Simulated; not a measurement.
**CH₂ (triplet): a spread of methods, bases and active spaces at scale of all distances = 1.122**

What do other methods, bases and active spaces give for CH₂ (triplet) at this geometry, and how long do they take?

Method: the settings change from run to run; program: unnamed code, Gaussian basis.

## (1) The geometry

The geometry derives from a PBE0/def2-TZVP stationary point (not a proven minimum). All distances are scaled together.

3 atoms, charge 0, spin multiplicity 3.

Atoms are counted from 1 here; the program's logs count them from 0.

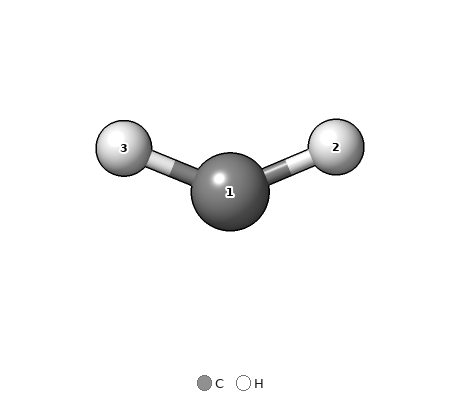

The geometry (carbon grey, hydrogen white); atoms are numbered from 1 in the order of the file.

Geometry (Å):

```
C     0.00000   -0.06683    0.00000
H     0.00000    0.39820   -1.11769
H     0.00000    0.39820    1.11769
```

## (2) CASSCF(2,9)/cc-pVDZ

The input, in.yaml:

```yaml
crystal:
  periodic: [false, false, false]
  atoms:
    - {symbol: C, position_ang: [0.000000, -0.066834, 0.000000]}
    - {symbol: H, position_ang: [0.000000, 0.398199, -1.117693]}
    - {symbol: H, position_ang: [0.000000, 0.398199, 1.117693]}
basis:
  gaussian: {orbitals: cc-pVDZ, point_charges: [{charge: 0.50, position_ang: [3.809, -0.324, -0.566]}]}
magnetization: {spin_polarized: false, initial_magnetization: 2}
correlation: {active_space: {window: {electrons: 2, orbitals: 9}}}
```

On the command line:

```bash
$ dft run in.yaml --threads 1 --pin off --events-out ev --progress --plain --max-ram 2393MiB
```

The log of the run:

```text
Functional definition: HF
  name "HF"
  cite "Fock, Z. Phys. 61, 126 (1930) doi:10.1007/BF01340294"
  parent pbe
  exchange = exact_x
  correlation = 0
221 factors; integrals over basis functions are off by at most 1.4e-3 eV
mean field evaluation 1: about -1057.9775 eV, gradient 9.0e0 eV
mean field evaluation 2: about -1057.9775 eV, gradient 9.0e0 eV
mean field evaluation 4: about -1058.6179 eV, gradient 6.1e-1 eV
mean field evaluation 8: about -1058.6233 eV, gradient 7.0e-4 eV
mean field -1058.62326587 eV, -38.9036874602 hartree, gradient 1.1e-6 eV, S^2 2.000000; 0 other end points of the search recorded, 0 dependent functions left out
reference -1058.62326587 eV, -38.9036874602 hartree; 5, 3 occupied and 19, 21 virtual orbitals, 221 factors
state -1058.82237562 eV, -38.9110046086 hartree
Total energy: -1058.82237562 eV, -38.9110046086 hartree
```

It took 0.57 s on 1 thread of Arm Neoverse V1, shared host.

From the report: 81 determinants; active occupations 1.00, 1.00, 0.00, 0.00, 0.00, 0.00, 0.00, 0.00, 0.00.

## (3) CCSDT on ROHF/6-31G*

The input, in.yaml:

```yaml
crystal:
  periodic: [false, false, false]
  atoms:
    - {symbol: C, position_ang: [0.000000, -0.066834, 0.000000]}
    - {symbol: H, position_ang: [0.000000, 0.398199, -1.117693]}
    - {symbol: H, position_ang: [0.000000, 0.398199, 1.117693]}
basis:
  gaussian: {orbitals: "6-31G*"}
magnetization: {spin_polarized: false, initial_magnetization: 2}
correlation: {method: ccsdt, electrons: all}
```

The command is unchanged.

The log of the run, cut to the lines that bear on the results:

```text
Functional definition: HF
  name "HF"
  cite "Fock, Z. Phys. 61, 126 (1930) doi:10.1007/BF01340294"
  parent pbe
[...]
338 factors; integrals over basis functions are off by at most 4.7e-8 eV
[...]
mean field -1058.33899058 eV, -38.8932405360 hartree, gradient 5.3e-6 eV, S^2 2.000000; 0 other end points of the search recorded, 0 dependent functions left out
reference -1058.33899058 eV, -38.8932405360 hartree; 5, 3 occupied and 14, 16 virtual orbitals, 338 factors
second order -2.47029227 eV of doubles, -0.07418301 eV of singles
cycle   1  -2.93732290 eV  change   -3.9e-1 eV  update   4.8e-2
[...]
cycle  12  -3.17146558 eV  change   -2.3e-7 eV  update   6.2e-7
Total energy: -1061.51045616 eV, -39.0097897464 hartree
```

It took 0.93 s on 1 thread of Arm Neoverse V1, shared host.

From the report: correlation -3.1715 eV; T1 0.020; largest double amplitude 0.05.

## (4) CCSDT(Q)/B on UHF/cc-pVDZ

The input, in.yaml:

```yaml
crystal:
  periodic: [false, false, false]
  atoms:
    - {symbol: C, position_ang: [0.000000, -0.066834, 0.000000]}
    - {symbol: H, position_ang: [0.000000, 0.398199, -1.117693]}
    - {symbol: H, position_ang: [0.000000, 0.398199, 1.117693]}
basis:
  gaussian: {orbitals: cc-pVDZ}
magnetization: {spin_polarized: true, initial_magnetization: 2}
correlation: {method: ccsdt_q_b, electrons: outside_noble_gas}
scf: {omitted_lower_state_checks: [cluster_reference]}
```

The command is unchanged.

The log of the run, cut to the lines that bear on the results:

```text
Functional definition: HF
  name "HF"
  cite "Fock, Z. Phys. 61, 126 (1930) doi:10.1007/BF01340294"
  parent pbe
[...]
409 factors; integrals over basis functions are off by at most 1.6e-7 eV
[...]
mean field -1058.72282674 eV, -38.9073462545 hartree, gradient 9.5e-7 eV, S^2 2.020938; 0 other end points of the search recorded, 0 dependent functions left out
1 core orbitals not correlated: weight in the atoms' cores, before any rotation towards them, 1.000 or more for the frozen orbitals, at most 0.000 for the correlated occupied ones
reference -1058.72282674 eV, -38.9073462545 hartree; 4, 2 occupied and 19, 21 virtual orbitals, 409 factors
second order -2.61720762 eV of doubles, -0.00000000 eV of singles
cycle   1  -3.04489938 eV  change   -4.3e-1 eV  update   4.5e-2
[...]
cycle  14  -3.28434477 eV  change   -2.2e-8 eV  update   1.5e-7
perturbative correction -0.00267396 eV, -0.0000982664 hartree
Total energy: -1062.00984547 eV, -39.0281419650 hartree
Checks for a lower state left out: cluster_reference
```

It took 2.5 s on 1 thread of Arm Neoverse V1, shared host.

From the report: ⟨S²⟩ of the determinant 2.021 (pure triplet: 2.00); correlation -3.2870 eV; T1 0.012; largest double amplitude 0.04.

## (5) NEVPT2(6,7)/cc-pVDZ

The input, in.yaml:

```yaml
crystal:
  periodic: [false, false, false]
  atoms:
    - {symbol: C, position_ang: [0.000000, -0.066834, 0.000000]}
    - {symbol: H, position_ang: [0.000000, 0.398199, -1.117693]}
    - {symbol: H, position_ang: [0.000000, 0.398199, 1.117693]}
basis:
  gaussian: {orbitals: cc-pVDZ}
magnetization: {spin_polarized: false, initial_magnetization: 2}
correlation: {method: sc_nevpt2, electrons: all, active_space: {window: {electrons: 6, orbitals: 7}}}
```

Same command.

The log of the run, cut to the lines that bear on the results:

```text
Functional definition: HF
  name "HF"
  cite "Fock, Z. Phys. 61, 126 (1930) doi:10.1007/BF01340294"
  parent pbe
[...]
221 factors; integrals over basis functions are off by at most 1.4e-3 eV
[...]
mean field -1058.57411798 eV, -38.9018813083 hartree, gradient 2.7e-6 eV, S^2 2.000000; 0 other end points of the search recorded, 0 dependent functions left out
reference -1058.57411798 eV, -38.9018813083 hartree; 5, 3 occupied and 19, 21 virtual orbitals, 221 factors
state -1060.07504607 eV, -38.9570393985 hartree
state -1060.07504607 eV, -38.9570393985 hartree; corrected -1061.60616862 eV, -39.0133071141 hartree
state -1060.06646504 eV, -38.9567240515 hartree
state -1060.06646504 eV, -38.9567240515 hartree; corrected -1061.61939906 eV, -39.0137933239 hartree
state -1060.06646504 eV, -38.9567240515 hartree; corrected -1061.61939906 eV, -39.0137933239 hartree
WARN: the results are in doubt because another end's mean lies 0.009 eV lower, and its corrected mean 0.013 eV higher
Total energy: -1061.61939906 eV, -39.0137933239 hartree
In doubt: another end's mean lies 0.009 eV lower, and its corrected mean 0.013 eV higher
```

It took 1.2 s on 1 thread of Arm Neoverse V1, shared host.

From the report: 304 determinants; active occupations 1.97, 1.96, 1.00, 1.00, 0.04, 0.03, 0.01. Mind the lines of doubt at the end of the log.

## (6) NEVPT4(SD)(4,8)/cc-pVDZ

Changes to in.yaml since step 5:

```diff
@@ -9,2 +9,3 @@
 magnetization: {spin_polarized: false, initial_magnetization: 2}
-correlation: {method: sc_nevpt2, electrons: all, active_space: {window: {electrons: 6, orbitals: 7}}}
+correlation: {method: fic_nevpt4_sd, electrons: all, active_space: {window: {electrons: 4, orbitals: 8}}}
+scf: {lower_state_search: light}
```

Same command.

The log of the run:

```text
Functional definition: HF
  name "HF"
  cite "Fock, Z. Phys. 61, 126 (1930) doi:10.1007/BF01340294"
  parent pbe
  exchange = exact_x
  correlation = 0
221 factors; integrals over basis functions are off by at most 1.4e-3 eV
mean field evaluation 1: about -1057.9208 eV, gradient 9.0e0 eV
mean field evaluation 2: about -1057.9207 eV, gradient 9.0e0 eV
mean field evaluation 4: about -1058.5686 eV, gradient 6.2e-1 eV
mean field evaluation 8: about -1058.5741 eV, gradient 7.1e-4 eV
mean field -1058.57411798 eV, -38.9018813083 hartree, gradient 2.7e-6 eV, S^2 2.000000; 0 other end points of the search recorded, 0 dependent functions left out
reference -1058.57411798 eV, -38.9018813083 hartree; 5, 3 occupied and 19, 21 virtual orbitals, 221 factors
state -1059.80993601 eV, -38.9472967833 hartree
state -1059.80993601 eV, -38.9472967833 hartree; corrected -1061.97562520 eV, -39.0268843933 hartree
Total energy: -1061.97562520 eV, -39.0268843933 hartree
```

Run time: 3.6 s. Hardware: 1 thread of Arm Neoverse V1, shared host.

From the report: 390 determinants; active occupations 1.96, 1.00, 1.00, 0.03, 0.01, 0.01, 0.00, 0.00.

## (7) CASSCF(2,10)/aug-cc-pVDZ

The input, in.yaml:

```yaml
crystal:
  periodic: [false, false, false]
  atoms:
    - {symbol: C, position_ang: [0.000000, -0.066834, 0.000000]}
    - {symbol: H, position_ang: [0.000000, 0.398199, -1.117693]}
    - {symbol: H, position_ang: [0.000000, 0.398199, 1.117693]}
basis:
  gaussian: {orbitals: aug-cc-pVDZ}
magnetization: {spin_polarized: false, initial_magnetization: 2}
correlation: {active_space: {window: {electrons: 2, orbitals: 10}}}
output: {forces: true}
```

Launched as before.

The log of the run, cut to the lines that bear on the results:

```text
Functional definition: HF
  name "HF"
  cite "Fock, Z. Phys. 61, 126 (1930) doi:10.1007/BF01340294"
  parent pbe
[...]
408 factors; integrals over basis functions are off by at most 1.2e-3 eV
[...]
mean field -1058.60478240 eV, -38.9030082052 hartree, gradient 1.2e-6 eV, S^2 2.000000; 0 other end points of the search recorded, 0 dependent functions left out
reference -1058.60478240 eV, -38.9030082052 hartree; 5, 3 occupied and 36, 38 virtual orbitals, 408 factors
state -1058.82225700 eV, -38.9110002494 hartree
[...]
Total energy: -1058.82225700 eV, -38.9110002494 hartree
Atom 0 at     0.000000    -0.066834     0.000000 Å, force    -0.000000     2.097973    -0.000000 eV/Å
Atom 1 at     0.000000     0.398199    -1.117693 Å, force     0.000000    -1.048987     3.415681 eV/Å
Atom 2 at     0.000000     0.398199     1.117693 Å, force     0.000000    -1.048987    -3.415681 eV/Å
Dipole moment:    -0.000000     0.118857    -0.000000 e Å
```

It took 6 s on 1 thread of Arm Neoverse V1, shared host.

From the report: 100 determinants; active occupations 0.99, 0.99, 0.00, 0.00, 0.00, 0.00, 0.00, 0.00, 0.00, 0.00.

## (8) The runs in one table

Where basis and cores are those of an earlier FCI/cc-pVDZ run (-1062.0093 eV), and the state is the same kind, the miss against it is given. † marks a result that the program doubts.

```csv
level,correlated,functions,energy (eV),from FCI (meV),time
"CASSCF(2,9)/cc-pVDZ (beside a point charge)",,24,-1058.8224,,0.57 s
CCSDT on ROHF/6-31G*,all,19,-1061.5105,,0.93 s
CCSDT(Q)/B on UHF/cc-pVDZ,outside noble gas,24,-1062.0098,-0.6,2.5 s
"NEVPT2(6,7)/cc-pVDZ †",all,24,-1061.6194,,1.2 s
"NEVPT4(SD)(4,8)/cc-pVDZ",all,24,-1061.9756,,3.6 s
"CASSCF(2,10)/aug-cc-pVDZ",,41,-1058.8223,,6 s
```

## (9) Summary of results

| quantity | value |
| --- | --- |
| runs | 6 |
| quickest | CASSCF(2,9)/cc-pVDZ (beside a point charge), 0.57 s |
| slowest | CASSCF(2,10)/aug-cc-pVDZ, 6 s |
| nearest to FCI | CCSDT(Q)/B on UHF/cc-pVDZ (-0.6 meV) |

What this shows: Total energies in different bases or with other cores can't be set against each other. CASSCF(2,10)/aug-cc-pVDZ took 11 times as long as CASSCF(2,9)/cc-pVDZ (beside a point charge).
